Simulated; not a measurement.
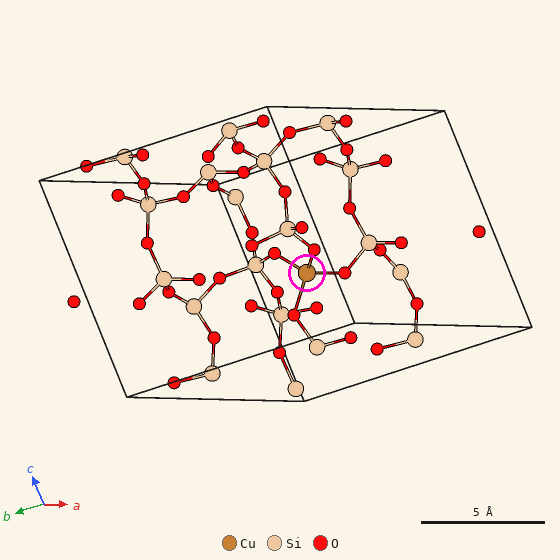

An orthographic ball-and-stick view of the structure, from a general direction. The supercell is outlined; an atom on or near a face, edge or corner is repeated at each equivalent position. The host is SiO$_{2}$, in a cell of 48 sites, and the cell is neutral. A ring marks the defect's site.

How does this supercell depart from the perfect host?

Answer. Copper on a silicon site (a substitutional impurity). It is bonded to four O in a tetrahedral arrangement at about 1.8 Å.

Electronic-structure method: DFT PBE, scalar-relativistic, plane waves, PAW. Parameters: 420 eV cutoff, a 2×2×2 k-point grid, Gaussian smearing of 0.01 eV, collinear spins.

Does the calculation give a net moment?

Answer. Yes, a net moment of 3.0 μB per cell in this solution.

The atoms were relaxed in the host's cell with DFT PBE, scalar-relativistic, plane waves, PAW.

Time and hardware: the PBE relaxation behind this (48 atoms in its input) took 21 min on 4 threads of Intel Xeon at 2.5 GHz (Skylake/Cascade Lake), with a peak memory of 2.9 GiB. The machine was shared, so the time is rough. The program was a development build.
